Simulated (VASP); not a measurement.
# Counting the atoms in a cell of MgCo₃C

MgCo₃C, tetragonal, space group P4/mmm (No. 123), with a = 3.786 Å and c = 3.705 Å. This is the relaxed structure, by r²SCAN with rVV10 dispersion in VASP.

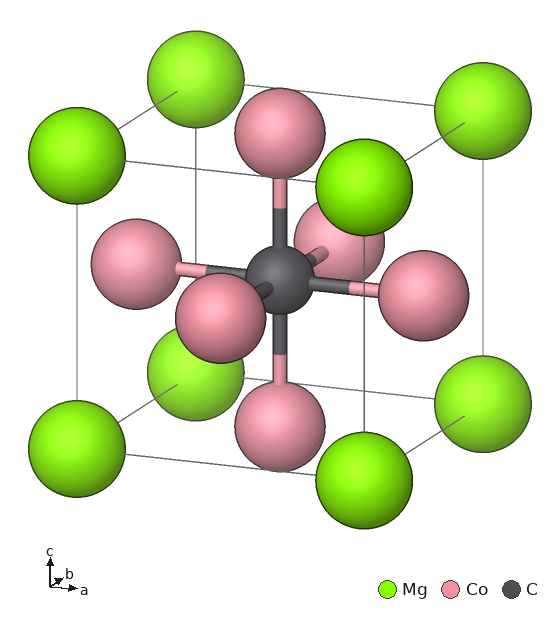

An atom on a face belongs half to this cell, one on an edge a quarter and one at a corner an eighth, since the neighbouring cells share it. That gives:

| element | place | drawn | share of each | atoms |
| --- | --- | --- | --- | --- |
| Mg | at a corner | 8 | 1/8 | 1 |
| Co | on a face | 6 | 1/2 | 3 |
| C | inside | 1 | 1 | 1 |

So the cell holds 1 Mg, 3 Co and 1 C, which is one formula unit of MgCo₃C.

Its volume is 53.10 Å³ and the atoms in it weigh 213.12 u, so the density is 213.12 × 1.6605 / 53.10 = 6.66 g/cm³.

The run says nothing on whether this crystal structure is the stable one.

Measured cost: 9.8 min on 8 MPI ranks of Intel Xeon 6975P-C (Granite Rapids), shared host (VASP, cell relaxation, r2SCAN+rVV10, spin-polarised, MgCo3C, 5 atoms, k-mesh 8×8×8, cutoff 520 eV).
